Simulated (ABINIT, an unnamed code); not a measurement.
# PbBrCl (P4/nmm): G0W0 with ABINIT, start to end, part 3 of 3

How does a plane-wave GW calculation on PbBrCl (P4/nmm) run from the first input to the gap?

ABINIT 10.8.3; LDA and many-body steps on it, plane waves. Known limits of the many-body steps: not at the basis limit; exchange with frozen shells missing; no spin-orbit coupling; coarse k mesh.

So far. Step 3 (Bands along the symmetry lines): The gap is 2.885 eV, −0.053 eV from the run before at this level. Step 4 (Empty states on the mesh, 2×2×1 mesh, 123 bands): On this mesh the gap is 3.633 eV. The earlier step found 2.937 eV, so this mesh misses an edge.

**5. Screening, 2×2×1 mesh, 113 bands, screening to 98 eV**

The RPA dielectric matrix is built and inverted for each q.

This step: RPA screening on LDA, plane waves, norm-conserving pseudopotentials.

File run.abi:

```
acell 3*1.0 Angstrom
rprim 
  4.703055000000 0.000000000000 0.000000000000
  0.000000000000 4.703055000000 0.000000000000
  0.000000000000 0.000000000000 7.902407000000
ntypat 3
znucl 82 35 17
natom 6
typat 1 1 2 2 3 3
xred 
  0.500000000000 0.000000000000 0.766938000000
  0.000000000000 0.500000000000 0.233062000000
  0.000000000000 0.500000000000 0.635174000000
  0.500000000000 0.000000000000 0.364826000000
  0.000000000000 0.000000000000 0.000000000000
  0.500000000000 0.500000000000 0.000000000000
pp_dirpath "pseudos"
pseudos "Pb.upf, Br.upf, Cl.upf"
ecut 24
ngkpt 2 2 1
nshiftk 1
shiftk 0 0 0
kptopt 1
chksymbreak 0
istwfk *1
occopt 1
irdwfk 1
optdriver 3
nband 113
ecuteps 3.6
inclvkb 2
awtr 1
symchi 1
indata_prefix "in"
outdata_prefix "out"
tmpdata_prefix "tmp"
```

Command:

```sh
OMP_NUM_THREADS=1 mpirun -n 4 abinit run.abi > log
```

Numbers of over 12 decimals in the logs are rounded to 6 here.

What it wrote:

```text
.Version 10.8.3 of ABINIT. v10.8.2 released Aug 2026.

 Symmetries : space group P4/n m m (#129); Bravais tP (primitive tetrag.)
[... echo of the input left out ...]
== DATASET  1 ==================================================================
-   mpi_nproc: 4, omp_nthreads: 1 (-1 if OMP is not activated)

--- !DatasetInfo
iteration_state: {dtset: 1, }
dimensions: {natom: 6, nkpt: 3, mband: 113, nsppol: 1, nspinor: 1, nspden: 1, mpw: 6652, }
cutoff_energies: {ecut:  24.0, pawecutdg:  -1.0, }
electrons: {nelect:   5.60000000E+01, charge:   0.00000000E+00, occopt:   1.00000000E+00, tsmear:   1.00000000E-02, }

 SCREENING: Calculation of the susceptibility and dielectric matrices

 Based on a program developped by R.W. Godby, V. Olevano, G. Onida, and L. Reining.
 Incorporated in ABINIT by V. Olevano, G.-M. Rignanese, and M. Torrent.
.Using double precision arithmetic ; gwpc =  8

[... cell and pseudopotentials left out ...]
--------------------------------------------------------------------------------

 ==== K-mesh for the wavefunctions ====
 Number of points in the irreducible wedge :     3
[... list of points left out ...]
 Together with 16 symmetry operations and time-reversal symmetry
 yields     4 points in the full Brillouin Zone.

 ==== Q-mesh for the screening function ====
 Number of points in the irreducible wedge :     3
[... list of points left out ...]
 Together with 16 symmetry operations and time-reversal symmetry
 yields     4 points in the full Brillouin Zone.

 setmesh: FFT mesh size selected  =    30x   30x   45
          total number of points  =        40500

 vcoul_init : cutoff-mode = AUXILIARY_FUNCTION
 q-points for optical limit:   1
     1)      0.000010    0.000020    0.000030

- screening: taking advantage of time-reversal symmetry
- Maximum band index for partially occupied states nbvw = 28
- Remaining bands to be divided among processors   nbcw = 85
- Number of bands treated by each node ~21

 Number of electrons calculated from density =   56.0000; Expected =   56.0000
 average of density, n =  0.047476
 r_s =    1.7132
 omega_plasma =   21.0180 [eV]

 calculating chi0 at frequencies [eV] :
  1    0.000000E+00    0.000000E+00
  2    0.000000E+00    2.101801E+01

--------------------------------------------------------------------------------
  q-point number  1        q = ( 0.000000, 0.000000, 0.000000) [r.l.u.]
--------------------------------------------------------------------------------
[... chi0 elements left out ...]
 For q-point:  0.000010 0.000020 0.000030
  dielectric constant =   5.9114
  dielectric constant without local fields =   6.8791

  Average fulfillment of the sum rule on Im[epsilon] for q-point    1 :     60.51  [%]
[... wings left out ...]
  q-point number  2        q = ( 0.500000, 0.000000, 0.000000) [r.l.u.]
--------------------------------------------------------------------------------
[... chi0 elements left out ...]
  Average fulfillment of the sum rule on Im[epsilon] for q-point    2 :     66.01  [%]

 [... 1 further q-points ...]
```

This step gave:

| Property | Result |
| --- | --- |
| ε∞ with local fields, on this mesh, along the program's q direction | 5.911 |
| the same without local fields | 6.879 |
| plasma frequency | 21.02 eV |
| plane waves in the screening matrix | 385 |

Local fields lower ε∞ by 14 %. On a Γ-centred mesh this coarse the value itself is usually too large, while a short band sum pulls it down.

**6. Self-energy, 2×2×1 mesh, 113 bands, screening to 98 eV**

The self-energy is evaluated for the states that the input lists, and the levels follow from it, in one-shot runs by the linearised quasiparticle equation.

This step: G0W0 on LDA, plane waves, norm-conserving pseudopotentials.

run.abi: that of step 5 with these lines changed.

```diff
@@ -27,8 +27,19 @@
 irdwfk 1
-optdriver 3
+optdriver 4
 nband 113
+gwcalctyp 0
+ecutsigx 24
+symsigma 1
+nkptgw 3
+kptgw 
+  0.5000000000 0.5000000000 0.0000000000
+  0.5000000000 0.0000000000 0.0000000000
+  0.0000000000 0.0000000000 0.0000000000
+bdgw 
+  27 30
+  27 30
+  26 31
 ecuteps 3.6
-inclvkb 2
-awtr 1
-symchi 1
+irdscr 1
+ppmodel 1
 indata_prefix "in"
```

What it wrote:

```text
.Version 10.8.3 of ABINIT. v10.8.2 released Aug 2026.

 Symmetries : space group P4/n m m (#129); Bravais tP (primitive tetrag.)
[... echo of the input left out ...]
== DATASET  1 ==================================================================
-   mpi_nproc: 4, omp_nthreads: 1 (-1 if OMP is not activated)

--- !DatasetInfo
iteration_state: {dtset: 1, }
dimensions: {natom: 6, nkpt: 3, mband: 113, nsppol: 1, nspinor: 1, nspden: 1, mpw: 6652, }
cutoff_energies: {ecut:  24.0, pawecutdg:  -1.0, }
electrons: {nelect:   5.60000000E+01, charge:   0.00000000E+00, occopt:   1.00000000E+00, tsmear:   1.00000000E-02, }

 SIGMA: Calculation of the GW corrections

 Based on a program developped by R.W. Godby, V. Olevano, G. Onida, and L. Reining.
 Incorporated in ABINIT by V. Olevano, G.-M. Rignanese, and M. Torrent.
.Using double precision arithmetic ; gwpc =  8

[... cell and pseudopotentials left out ...]
--------------------------------------------------------------------------------

 ==== K-mesh for the wavefunctions ====
 Number of points in the irreducible wedge :     3
[... list of points left out ...]
 Together with 16 symmetry operations and time-reversal symmetry
 yields     4 points in the full Brillouin Zone.

 ==== Q-mesh for screening function ====
 Number of points in the irreducible wedge :     3
[... list of points left out ...]
 Together with 16 symmetry operations and time-reversal symmetry
 yields     4 points in the full Brillouin Zone.

 vcoul_init : cutoff-mode = AUXILIARY_FUNCTION
 q-points for optical limit:   1
     1)      0.000010    0.000020    0.000030
 setmesh: FFT mesh size selected  =    40x   40x   72
          total number of points  =       115200

 Number of electrons calculated from density =   56.0000; Expected =   56.0000
 average of density, n =  0.047476
 r_s =    1.7132
 omega_plasma =   21.0180 [eV]

 === KS Band Gaps ===
  >>>> For spin  1
   Minimum direct gap =   3.7421 [eV], located at k-point      :   0.5000  0.0000  0.0000
   Fundamental gap    =   3.6326 [eV], Top of valence bands at :   0.5000  0.5000  0.0000
                                       Bottom of conduction at :   0.5000  0.0000  0.0000
 SIGMA fundamental parameters:
 PLASMON POLE MODEL  1
 number of plane-waves for SigmaX                 6645
 number of plane-waves for SigmaC and W            385
 number of plane-waves for wavefunctions          6645
 number of bands                                   113
 number of independent spin polarizations            1
 number of spinorial components                      1
 number of k-points in IBZ                           3
 number of q-points in IBZ                           3
 number of symmetry operations                      16
 number of k-points in BZ                            4
 number of q-points in BZ                            4
 number of frequencies for dSigma/dE                 9
 frequency step for dSigma/dE [eV]                0.25
 number of omega for Sigma on real axis              0
 max omega for Sigma on real axis  [eV]           0.00
 zcut for avoiding poles [eV]                     0.10

 EPSILON^-1 parameters (SCR file):
 dimension of the eps^-1 matrix on file            385
 dimension of the eps^-1 matrix used               385
 number of plane-waves for wavefunctions          6645
 number of bands                                   113
 number of q-points in IBZ                           3
 number of frequencies                               2
 number of real frequencies                          1
 number of imag frequencies                          1

 matrix elements of self-energy operator (all in [eV])

 Perturbative Calculation

--- !SelfEnergy_ee
iteration_state: {dtset: 1, }
kpoint     : [   0.500,    0.500,    0.000, ]
spin       : 1
KS_gap     :    4.310
QP_gap     :    5.467
Delta_QP_KS:    1.157
data: !SigmaeeData |
     Band     E0 <VxcDFT>   SigX SigC(E0)      Z dSigC/dE  Sig(E)    E-E0       E
       27   1.160 -13.343 -16.854   3.111   0.778  -0.285 -13.654  -0.311   0.849
       28   1.160 -13.343 -16.854   3.111   0.778  -0.285 -13.654  -0.311   0.849
       29   5.471 -11.268  -7.449  -2.763   0.801  -0.248 -10.422   0.846   6.317
       30   5.471 -11.268  -7.449  -2.763   0.801  -0.248 -10.422   0.846   6.317

--- !SelfEnergy_ee
iteration_state: {dtset: 1, }
kpoint     : [   0.500,    0.000,    0.000, ]
spin       : 1
KS_gap     :    3.742
QP_gap     :    4.851
Delta_QP_KS:    1.109
data: !SigmaeeData |
     Band     E0 <VxcDFT>   SigX SigC(E0)      Z dSigC/dE  Sig(E)    E-E0       E
       27   1.051 -13.554 -17.105   3.108   0.778  -0.286 -13.899  -0.345   0.706
       28   1.051 -13.554 -17.105   3.108   0.778  -0.286 -13.899  -0.345   0.706
       29   4.793 -10.781  -7.134  -2.703   0.809  -0.236 -10.017   0.764   5.557
       30   4.793 -10.781  -7.134  -2.703   0.809  -0.236 -10.017   0.764   5.557

--- !SelfEnergy_ee
iteration_state: {dtset: 1, }
kpoint     : [   0.000,    0.000,    0.000, ]
spin       : 1
KS_gap     :    4.346
QP_gap     :    5.507
Delta_QP_KS:    1.161
data: !SigmaeeData |
     Band     E0 <VxcDFT>   SigX SigC(E0)      Z dSigC/dE  Sig(E)    E-E0       E
       26   0.735 -12.440 -15.974   3.093   0.775  -0.289 -12.782  -0.342   0.393
       27   0.735 -12.440 -15.974   3.093   0.775  -0.289 -12.782  -0.342   0.393
       28   0.747 -12.400 -15.623   2.825   0.781  -0.280 -12.711  -0.311   0.437
       29   5.094 -10.803  -6.913  -2.844   0.813  -0.231  -9.953   0.850   5.944
       30   5.183 -11.044  -7.329  -2.701   0.805  -0.242 -10.228   0.817   6.000
       31   5.183 -11.044  -7.329  -2.701   0.805  -0.242 -10.228   0.817   6.000

 New Fermi energy :        1.115215E-01 Ha ,    3.034655E+00 eV

 === QP Band Gaps ===
  >>>> For spin  1
   Minimum direct gap =   4.8507 [eV], located at k-point      :   0.5000  0.0000  0.0000
   Fundamental gap    =   4.7075 [eV], Top of valence bands at :   0.5000  0.5000  0.0000
                                       Bottom of conduction at :   0.5000  0.0000  0.0000

== END DATASET(S) ==============================================================
================================================================================

 -outvars: echo values of variables after computation  --------
           etotal      0.0000000000E+00
            nband         113
             nkpt           3
          spgroup         129
 [... the other variables as echoed above ...]

 Calculation completed.
```

Numbers from this step:

```
G0W0 gap on the points computed              : 4.708 eV
starting gap on the mesh                     : 3.633 eV
k of the valence top                         : 0.5, 0.5, 0
k of the conduction bottom                   : 0.5, 0, 0
Z at the valence top                         : 0.778
Z at the conduction bottom                   : 0.809
least direct G0W0 gap on the computed points : 4.851 eV
```

The gap on the mesh goes from 3.63 eV to 4.71 eV, a correction of +1.08 eV. The start differs from the 2.94 eV found before because the two sample other k points.

Limits: finite bands, cutoff and mesh; exchange with frozen shells missing; no spin-orbit coupling; coarse k mesh. v1 is the top filled band, c1 the lowest empty one. The levels before and after the correction (eV, zero at the valence-band top of each column):

```
           conduction bottom  valence top
Kohn-Sham               3.63         0.00
     G0W0               4.71         0.00
```

```
                       level  energy (eV)
Kohn-Sham  (0.5 0.5 0) v2-v1        0.000
Kohn-Sham  (0.5 0.5 0) c1-c2        4.311
Kohn-Sham    (0.5 0 0) v2-v1       -0.109
Kohn-Sham    (0.5 0 0) c1-c2        3.633
     G0W0  (0.5 0.5 0) v2-v1        0.000
     G0W0  (0.5 0.5 0) c1-c2        5.468
     G0W0    (0.5 0 0) v2-v1       -0.143
     G0W0    (0.5 0 0) c1-c2        4.708
```

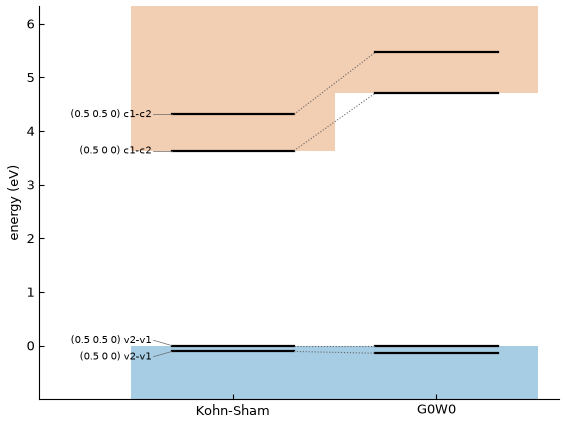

Levels before and after the correction. Shaded: valence and conduction bands.

**8. Results**

| Item | Value |
| --- | --- |
| LDA gap | 2.88 eV, indirect |
| G0W0 gap on the mesh | 4.71 eV |
| G0W0 gap over the zone (rigid shift) | 3.96 eV |
| GW settings | 2×2×1 mesh, 113 bands, screening to 98 eV, Godby-Needs plasmon pole |
| known limits | not at the basis limit; exchange with frozen shells missing; no spin-orbit coupling; coarse k mesh |

In words: G0W0 moves the gap on the mesh from 3.63 eV to 4.71 eV (+1.08 eV), with Z of 0.78 and 0.81 at the edges. The mesh misses the band edges by 0.75 eV in all; a rigid shift gives 3.96 eV for the zone. Local fields lower the RPA ε∞ on this mesh from 6.88 to 5.91; a Γ-centred mesh this coarse tends to raise both, most where the direct gap is narrow, while a short band sum lowers them. Bands and cutoff are finite, so the gap is not at the basis limit. The miss can reach some tenths of an eV and take either sign; the mesh is an error of its own. A denser mesh or path gives a starting gap of 2.88 eV: the GW mesh misses a band edge, so its gaps are not the fundamental one. The 2×2×1 mesh is coarse for this cell, which bears on the long-range parts of exchange and screening. Where an edge is built on 6p states of lead, bismuth or thallium, scalar-relativistic gaps usually stand too wide, by a few tenths to over one eV. The norm-conserving file of at least one element keeps a d shell over frozen s and p shells of the same row. Exchange with those shells is missing from the self-energy, an error of 0.3 to 0.9 eV in cases checked, whose sign depends on which edge lies on those atoms. The many-body steps are scalar-relativistic: spin-orbit coupling is not in them.

[Paths, hosts, dates, memory and timing lines, banners, echoed tables and standing remarks are left out of the program output.]

[Logs are printed without paths, hosts, clocks, repeated set-up lines and the standing remarks that a program may print on its own settings, such as how far it seeks lower states.]

[Runs of the session that timed out or met a known fault of the program may be left out.]

[Hosts, paths, dates, database ids (printed as entryN), source tags and the programs' standing remarks are cut or masked in the printed files.]

[G0W0 gaps are taken among the corrected bands and points alone; a level outside them can change the order at an edge.]

[Where the unnamed code stands beside ABINIT at settings called matched, ABINIT's density can come from a denser mesh and the files from another edition; pairs whose starting gaps differed by over 0.03 eV were left out, so agreement reads better than it is.]
